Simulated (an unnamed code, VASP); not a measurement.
# BaSi2 in two plane-wave programs

One calculation is typed for both programs; each brings its own data sets and cutoff. How far apart do they land?

Method: plane waves, with VASP 6.6.1 beside it; single point at PBEsol, in the unnamed code.

## 1. Set-up

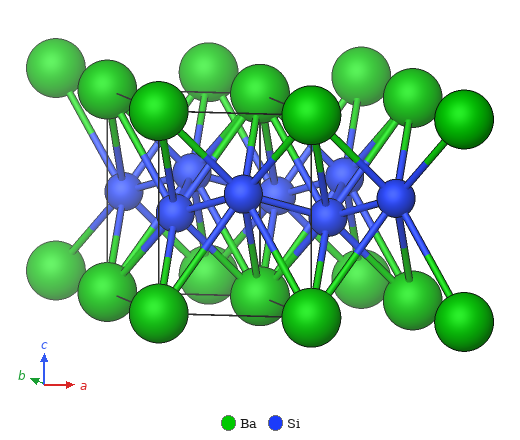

The cell as given, slightly off an axis (barium green, silicon blue). 2×2×1 cells are drawn. Some periodic images of atoms are drawn too.

## 2. VASP: single point, PBEsol

A single point gives forces, pressure and levels at one fixed geometry, so differences don't come from the geometry; what else differs is listed under the comparison.

Lines of VASP's logs that name or quote its potential files are left out.

INCAR reads:

```
SYSTEM = BaSi2
PREC = Accurate
ENCUT = 400
EDIFF = 1E-05
NELM = 100
ISMEAR = 0
SIGMA = 0.05
LREAL = .FALSE.
ALGO = Normal
GGA = PS
NBANDS = 15
LORBIT = 11
LWAVE = .FALSE.
LCHARG = .FALSE.
KPAR = 2
```

POSCAR reads:

```
BaSi2
1.0
    4.0470000000      0.0000000000      0.0000000000
   -2.0235000000      3.5048048091      0.0000000000
    0.0000000000      0.0000000000      5.3300000000
Ba Si
1 2
Direct
    0.0000000000      0.0000000000      0.0000000000
    0.6666666667      0.3333333333      0.5680000000
    0.3333333333      0.6666666667      0.4320000000
```

KPOINTS reads:

```
Automatic mesh
0
Gamma
6 6 4
0 0 0
```

Potentials, in the order of the species: Ba_sv and Si (PBE family, release 64).

The run is started by

```console
> mpirun -np 2 vasp_std
```

Numbers of over 12 decimals in the logs are rounded to 6 here.

What it wrote:

```text
[banner, memory and clock lines left out]
running    2 mpi-ranks, on    1 nodes
 distrk:  each k-point on    1 cores,    2 groups
 distr:  one band on    1 cores,    1 groups

 POSCAR found type information on POSCAR BaSi
 POSCAR found :  2 types and       3 ions
|                                                                             |
|               ----> ADVICE to this user running VASP <----                  |
|                                                                             |
|     You enforced a specific xc type in the INCAR file but a different       |
|     [... a line on the potential file left out ...]
|     I HOPE YOU KNOW WHAT YOU ARE DOING!                                     |
|                                                                             |

 LDA part: xc-table for (Slater+PW92), standard interpolation
 POSCAR, INCAR and KPOINTS ok, starting setup
 FFT: planning ... GRIDC
 FFT: planning ... GRID_SOFT
 FFT: planning ... GRID
 WAVECAR not read
 entering main loop
       N       E                     dE             d eps       ncg     rms          rms(c)
DAV:   1     0.608317118958E+02    0.60832E+02   -0.65538E+03   720   0.836E+02
DAV:   2    -0.114129541604E+02   -0.72245E+02   -0.68543E+02   982   0.151E+02
DAV:   3    -0.149517155806E+02   -0.35388E+01   -0.35270E+01   999   0.338E+01
DAV:   4    -0.150180393997E+02   -0.66324E-01   -0.66314E-01   920   0.500E+00
DAV:   5    -0.150205036387E+02   -0.24642E-02   -0.24642E-02  1110   0.689E-01    0.606E+00
DAV:   6    -0.148967439288E+02    0.12376E+00   -0.98538E-02   930   0.159E+00    0.356E+00
DAV:   7    -0.148575835541E+02    0.39160E-01   -0.11322E-01   941   0.177E+00    0.330E-01
DAV:   8    -0.148555523413E+02    0.20312E-02   -0.12370E-02   874   0.593E-01    0.117E-01
DAV:   9    -0.148555559526E+02   -0.36113E-05   -0.28431E-04   980   0.111E-01    0.634E-02
DAV:  10    -0.148555633197E+02   -0.73670E-05   -0.14666E-05   799   0.233E-02
   1 F= -.14855563E+02 E0= -.14854579E+02  d E =-.196861E-02
```

OUTCAR, selected parts (step 2):

```text
ion  position               nearest neighbor table
   1  0.000  0.000  0.000-   2 3.28   3 3.28   3 3.28   2 3.28   2 3.28   3 3.28   2 3.82   3 3.82
                             3 3.82   2 3.82   2 3.82   3 3.82
   2  0.667  0.333  0.568-   3 2.45   3 2.45   3 2.45   1 3.28   1 3.28   1 3.28   1 3.82   1 3.82
                             1 3.82
   3  0.333  0.667  0.432-   2 2.45   2 2.45   2 2.45   1 3.28   1 3.28   1 3.28   1 3.82   1 3.82
                             1 3.82

  LATTYP: Found a hexagonal cell.
 ALAT       =     4.0470000000
 C/A-ratio  =     1.3170249568

 Subroutine GETGRP returns: Found 12 space group operations
 (whereof 12 operations were pure point group operations)

The static configuration has the point symmetry D_3d.

 Found     24 irreducible k-points:

   k-points           NKPTS =     24   k-points in BZ     NKDIM =     24   number of bands    NBANDS=     15

   dimension x,y,z NGX =    28 NGY =   28 NGZ =   36
   dimension x,y,z NGXF=    56 NGYF=   56 NGZF=   72

   ENCUT  =  400.0 eV  29.40 Ry    5.42 a.u.   6.60  6.60  8.69*2*pi/ulx,y,z

   NELECT =      18.0000    total number of electrons

 k-points in reciprocal lattice and weights: Automatic mesh
   0.00000000  0.00000000  0.00000000       0.007
   0.16666667 -0.00000000  0.00000000       0.042
   0.33333333  0.00000000  0.00000000       0.042
   0.50000000 -0.00000000  0.00000000       0.021
   0.16666667  0.16666667  0.00000000       0.042
   0.33333333  0.16666667  0.00000000       0.083
   0.33333333  0.33333333  0.00000000       0.014
   0.00000000  0.00000000  0.25000000       0.014
   0.16666667 -0.00000000  0.25000000       0.042
[...]
0.33333333  0.16666667  0.50000000       0.083
   0.33333333  0.33333333  0.50000000       0.014

 average (electrostatic) potential at core
       1 -34.6076       2 -84.1975       3 -84.1975

 E-fermi :   4.9711

 k-point     1 :       0.0000    0.0000    0.0000
  band No.  band energies     occupation
    ...
      5      -5.8125      2.00000
      6       2.1170      2.00000
      7       3.3860      2.00000
      8       3.3860      2.00000
      9       3.7985      2.00000
     10       5.5165      0.00000
     11       7.2348      0.00000
     12       7.2348      0.00000
     13       8.4107      0.00000
     14       8.4107      0.00000
    ...

 k-point     2 :       0.1667   -0.0000    0.0000
  band No.  band energies     occupation
    ...
      5      -5.4172      2.00000
      6       1.1126      2.00000
      7       2.5634      2.00000
      8       3.0897      2.00000
      9       4.3068      2.00000
     10       5.9767      0.00000
     11       7.4462      0.00000
     12       7.5109      0.00000
     13       7.7639      0.00000
     14       7.9723      0.00000
    ...

 k-point     3 :       0.3333    0.0000    0.0000
  band No.  band energies     occupation
    ...
      5      -4.4575      2.00000
      6      -0.9299      2.00000
      7       2.0663      2.00000
      8       2.6206      2.00000
      9       4.4547      2.00000
     10       5.5093      0.00000
     11       6.4974      0.00000
     12       7.3288      0.00000
     13       7.8867      0.00000
     14       9.7700      0.00000
    ...

  Total       -0.1944135     -0.1944135     -0.8296433     -0.0000000      0.0000000     -0.0000000
  in kB       -4.1201464     -4.1201464    -17.5823827     -0.0000000      0.0000000     -0.0000000
  external PRESSURE =      -8.6075585 kB  Pullay stress =       0.0000000 kB

  energy-cutoff  :      400.00
  volume of cell :       75.60
      direct lattice vectors                 reciprocal lattice vectors
     4.047000000  0.000000000  0.000000000     0.247096615  0.142661297  0.000000000
    -2.023500000  3.504804809  0.000000000     0.000000000  0.285322594  0.000000000
     0.000000000  0.000000000  5.330000000     0.000000000  0.000000000  0.187617261

 POSITION                                       TOTAL-FORCE (eV/Angst)
 -----------------------------------------------------------------------------------
      0.00000      0.00000      0.00000         0.000000      0.000000      0.000000
      2.02350      1.16827      3.02744         0.000000     -0.000000     -0.352914
     -0.00000      2.33654      2.30256        -0.000000      0.000000      0.352914
 -----------------------------------------------------------------------------------
    total drift:                               -0.000000      0.000000     -0.000000

  FREE ENERGIE OF THE ION-ELECTRON SYSTEM (eV)
  ---------------------------------------------------
  free  energy   TOTEN  =       -14.8555633197 eV

  energy  without entropy=      -14.8535947146  energy(sigma->0) =      -14.85457902

 total charge
# of ion       s       p       d       tot
------------------------------------------
    1        2.019   5.556   0.445   8.019
    2        0.778   0.853   0.000   1.631
    3        0.778   0.853   0.000   1.631
--------------------------------------------------
tot          3.574   7.263   0.445  11.282

[... 3 further parts left out ...]
```

The run ends at a pressure of -0.86 GPa, with forces up to 0.35 eV/Å.

## 3. The unnamed code: single point, PBEsol

The unnamed code runs on its default PAW (the set named soft_2) files.

The same cell, functional, mesh and smearing now go to the unnamed code, which takes its cutoff from its data sets.

input.yaml reads:

```yaml
crystal:
  lattice:
    - [4.047, 0.0, 0.0]
    - [-2.0235, 3.5048048091, 0.0]
    - [0.0, 0.0, 5.33]
  atoms:
    - { symbol: Ba, position: [0.0, 0.0, 0.0] }
    - { symbol: Si, position: [0.6666666667, 0.3333333333, 0.568] }
    - { symbol: Si, position: [0.3333333333, 0.6666666667, 0.432] }
hamiltonian:
  xc: pbesol
  pseudopotentials: { kind: paw }
kpoints:
  mp_grid: { grid: [6, 6, 4] }
scf:
  occupations: { method: gaussian, width: 0.05 }
  n_extra_bands: 4
output:
  forces: true
  stress: true
  eigenvalues: true
```

The run is started by

```console
> dft run input.yaml --threads 2 --pin off --max-ram 4608MiB --backend cpu --events-out ev --progress --plain --runs-dir out
```

What it wrote:

```text
scf.n_extra_bands = 4 over 9 filled bands (N_el = 18.0): the run solves 13 bands
Engine: dft, aarch64-unknown-linux-gnu
Pseudopotentials: kind: paw
Pseudopotential: Ba, paw, valence charge 10, recommended cutoff 420 eV (normal), Ba.paw
Pseudopotential: Si, paw, valence charge 4, recommended cutoff 420 eV (normal), Si.paw
Functional definition: PBEsol
  exchange = pbesol_x
  correlation = pbesol_c
Crystal: 3 atoms, lattice volume = 75.600 Å³
Basis set: ecut = 420 eV, 1457 PW (Γ), exchange–correlation on 60×60×72 points (8 copies of the dense FFT grid, shifted against one another)
Bands: 13, of which v1, the nominal top of the filled ones, is band 9 counted from 1 (8 counted from 0)
Symmetry: 12 space group operations
Space group: P-3m1 (ITA 164), of the structure as read, at distance tolerance 4.2e-5 Å
k-points: 24 of 144
Non-local potential: Ba, projectors of the file, l = 0: 3, l = 1: 2, l = 2: 2, l = 3: 2
Non-local potential: Si, projectors of the file, l = 0: 2, l = 1: 2, l = 2: 2
PAW form: soft (Blöchl's): semilocal exchange-correlation on the pseudo side does not see the compensation charge
PAW frozen core: Ba, regenerated for the run's functional, and the local potential with it (the file was generated under x = pbe(κ = 0.804, μ = 0.219515), c = pbe(β = 0.066725))
PAW frozen core: Si, regenerated for the run's functional, and the local potential with it (the file was generated under x = pbe(κ = 0.804, μ = 0.219515), c = pbe(β = 0.066725))
PAW one-centre angular grid: Ba, 194 points (default); XC on 64 Gauss nodes
PAW one-centre angular grid: Si, 110 points (default); XC on 64 Gauss nodes
Initial density: superposition of atomic densities (neutral atoms: chi_scale 0, normalization atom), corrected by the library's trained network
Initial wavefunctions: pseudopotential atomic-orbital guess
Functional: x = pbesol(κ = 0.804, μ = 0.123457), c = pbesol(β = 0.046)
SCF iter   1: F=—  HF=-7106.898354 eV  |F-HF|=—  |Δ(HF+E_count)|=         —  Δρ=3.91e-3  dr2=2.33e-2  ethr=1.77e-3  ⟨swp⟩=7.0  Hψ=2283  notcnv=0
preconditioner: auto → Kerker (q_TF=auto, 2.148 Å⁻¹)  [metal: Δε(μ)=0.047 eV  Ē_g=9.843 eV  σ=0.050 eV  W_gap=0.49  n_scr=20 (ndim 8)  ℏωp=17.1 eV  f_vac=0.000  D(μ)=2.14/eV (n_scr^D=20)]
SCF iter   2: F=—  HF=-7106.893974 eV  |F-HF|=—  |Δ(HF+E_count)|=   4.38e-3  Δρ=2.40e-3  dr2=9.06e-3  ethr=1.30e-4  ⟨swp⟩=1.4  Hψ=515  notcnv=0
SCF iter   3: F=—  HF=-7106.891774 eV  |F-HF|=—  |Δ(HF+E_count)|=   2.20e-3  Δρ=2.93e-4  dr2=4.61e-5  ethr=5.04e-5  ⟨swp⟩=2.1  Hψ=417  notcnv=0
SCF iter   4: F=—  HF=-7106.891763 eV  |F-HF|=—  |Δ(HF+E_count)|=   1.05e-5  Δρ=1.08e-4  dr2=9.32e-6  ethr=2.56e-7  ⟨swp⟩=2.5  Hψ=480  notcnv=0
SCF iter   5: F=—  HF=-7106.891767 eV  |F-HF|=—  |Δ(HF+E_count)|=   3.35e-6  Δρ=1.86e-5  dr2=2.74e-7  ethr=5.18e-8  ⟨swp⟩=2.0  Hψ=411  notcnv=0
SCF iter   6: F=-7106.891767 eV  HF=-7106.891767 eV  |F-HF|=1.79e-9  |Δ(HF+E_count)|=   1.49e-7  Δρ=2.41e-6  dr2=4.47e-9  ethr=5.56e-10  ⟨swp⟩=6.0  Hψ=1746  notcnv=0
SCF 1 converged in 6 iterations: F = -7106.891767 eV  dr2 = 4.47e-9
  greatest PAW one-centre occupation: 0.955 electrons in one spin orbital (limit 2), on the Ba atom at site 0 (counted from 0), in its partial waves of l = 0
SCF converged after 6 iterations
Free energy (F): -7106.891767 eV
Harris-Foulkes:  -7106.891767 eV  (|F-HF|=1.79e-9)
Internal energy: -7106.888923 eV  (E = F + TS)
E sigma→0 (E₀):  -7106.890345 eV
Entropy (-TS):   -0.002844 eV (-0.948 meV/atom)
Fermi energy:    8.619742 eV
--- Per-component energies (eV) ---
  E_band       = -20.148402
  E_kinetic    = 249.071557
  E_local      = -288.416076  (includes V_loc(G=0)·N_el)
  E_nonlocal   = 110.004772
  E_hartree    = 90.391580
  E_xc         = -276.787122
  E_vxc        = -230.085865  (∫ρ·V_xc dr)
  E_paw        = -6137.968255  (= ΣΔE_a)
  E_vpaw       = -41.506457  (= ΣTr[D̂ρ^β])
  E_aug_tail   = 0.000011  (compensation charges beyond the density's cutoff)
  E_ewald      = -853.399945
  E_core_change = 0.214554  (= ΣΔE_core)
  E_smearing   = -0.002844  (= −TS)
  E_closure    = 0.000000  (closes the sum)
  Σ components = -7106.891767   (vs F -7106.891767, Δ=0.00e0)
--- Forces (eV/Å), atoms counted from 1 ---
  atom   1  Ba     0.00000000    -0.00000000     0.00000000
  atom   2  Si    -0.00000000     0.00000000    -0.28007763
  atom   3  Si     0.00000000    -0.00000000     0.28007763
  max |Σ_I F_I| component: 5.55e-17 eV/Å
--- Stress (GPa, compression-positive) ---
       -0.960517       0.000000      -0.000000
        0.000000      -0.960517      -0.000000
       -0.000000       0.000000      -2.197810
  P = ⅓ Tr σ = -1.3729 GPa (-13.729 kbar)
--- Band table (eV; the first three rows and the last of 24) ---
  k-point 0: bands = [... 5 lower, 5.7970, 7.0688, 7.0688, 7.5090, 9.1516, 10.7953, 10.7953, 12.1231]
  k-point 1: bands = [... 5 lower, 4.7753, 7.1718, 7.1718, 8.5109, 9.2810, 10.0992, 10.0992, 11.5012]
  k-point 2: bands = [... 5 lower, 4.0085, 7.2918, 7.2918, 9.2040, 9.6554, 9.6554, 9.9792, 10.6001]
  k-point 23: bands = [... 5 lower, 0.6976, 4.8088, 7.3496, 7.3496, 10.5393, 11.8205, 11.8205, 12.7488]
```

Elapsed: 1.3 s, on 2 threads of Arm Neoverse V2, shared host; peak memory 0.34 GiB.

The run ends at a pressure of -1.37 GPa, with forces up to 0.28 eV/Å.

## 4. Differences

Known differences besides the PAW data sets themselves: the cutoff is 420 eV in the unnamed code and 400 eV in VASP; the unnamed code makes its cores anew for this functional, VASP keeps those of its PBE data sets; VASP leaves aspherical gradient terms in its spheres out (LASPH is not set), the unnamed code keeps them. Total energies have different zeros and are not compared.

Both answers:

| quantity | unnamed code | VASP | difference |
| --- | --- | --- | --- |
| pressure (GPa) | -1.37 | -0.86 | -0.51 |

Forces (eV/Å; atoms numbered as in POSCAR):

| atom | unnamed code x, y, z | VASP x, y, z |
| --- | --- | --- |
| Ba1 | 0.000, 0.000, 0.000 | 0.000, 0.000, 0.000 |
| Si2 | 0.000, 0.000, -0.280 | 0.000, 0.000, -0.353 |
| Si3 | 0.000, 0.000, 0.280 | 0.000, 0.000, 0.353 |

The forces differ by 34 meV/Å r.m.s., which is 20.6 % of the r.m.s. force of 0.17 eV/Å (both taken over all components).

## 5. Looking for the cause

The difference is large enough to ask for its cause, so further runs change the set-up of one program at a time, as the table lists.

| run | r.m.s. force difference (meV/Å) |
| --- | --- |
| as above | 34 |
| cores kept as stored, as VASP does, whose cores stay as stored | 34 |
| unnamed code's larger PAW set | 38 |
| norm-conserving potentials (cutoff 770 eV) | 34 |

Wall times of the further runs, in the table's order: the unnamed code 0.8 s, the unnamed code 1.1 s and the unnamed code 2.5 s, on 2 threads of Arm Neoverse V2, shared host.

## 6. Summary of results

```yaml
r_m_s_force_difference_single_point_pbesol: 34 meV/Å
difference_in_pressure_single_point_pbesol: -0.51 GPa
```

What this shows: The r.m.s. force difference is 34 meV/Å (single point, PBEsol), beyond the 12 meV/Å picked in this series as the mark of a large difference. For single point, PBEsol: no further run halves the r.m.s. force difference; only the unnamed code's side was varied, and the unnamed code's runs with other potentials lie closer to each other than to VASP, which for this quantity points to VASP's side; this was not tested here. How closely two codes agree says nothing of how well the functional describes the real material.

[Lines on the potential files, build, host, timing and source positions are cut from VASP's logs without a mark.]

[Logs are printed without paths, hosts, clocks, repeated set-up lines and the standing remarks that a program may print on its own settings, such as how far it seeks lower states.]

[Hosts, paths, dates, database ids (printed as entryN), source tags and the programs' standing remarks are cut or masked in the printed files.]
